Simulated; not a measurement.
# A sum rule for CaS

Oldhamite (CaS), space group Fm3̄m (No. 225); a = 5.686 Å. The response was computed with PBE, from independent transitions between the bands, on a mesh of 8 × 8 × 8 k-points, with Gaussian lines of 0.17 eV full width.

By the Kramers–Kronig relation, ε₂ at all energies fixes ε₁ at zero, which with the ions held still is ε∞.

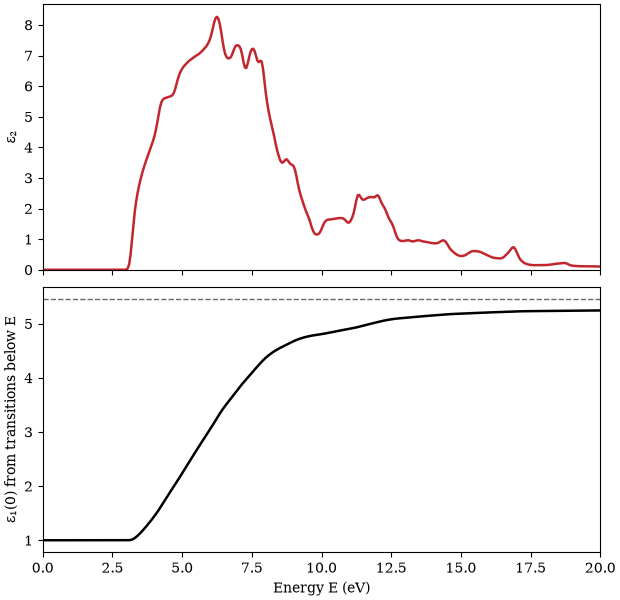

The lower curve adds up the transitions by ε₁(0) = 1 + (2/π) ∫ ε₂(E)/E dE, from zero to the energy on the axis. The dashed line marks where the run's own curve of ε₁ starts, 5.46. Half of what exceeds 1 is reached at 6.2 eV; transitions above 8 eV add 1.09. The integral ends at 5.24, so a small part comes from transitions beyond the plot. Weighted with E instead of 1/E, the same integral counts electrons: up to 20 eV it comes to 7.2 electrons for each CaS.

Local fields, left out here, as a rule lower ε∞. The attraction between electron and hole is left out; it would move strength to lower energies. Since PBE tends to underestimate gaps, a measured ε∞ is probably lower.

Measured cost: 3.3 s on 4 threads of Arm Neoverse V2, shared host (SCF and optical response, PBE, CaS, 2 atoms, k-mesh 7×7×7, cutoff 420 eV, dense mesh 8×8×8).
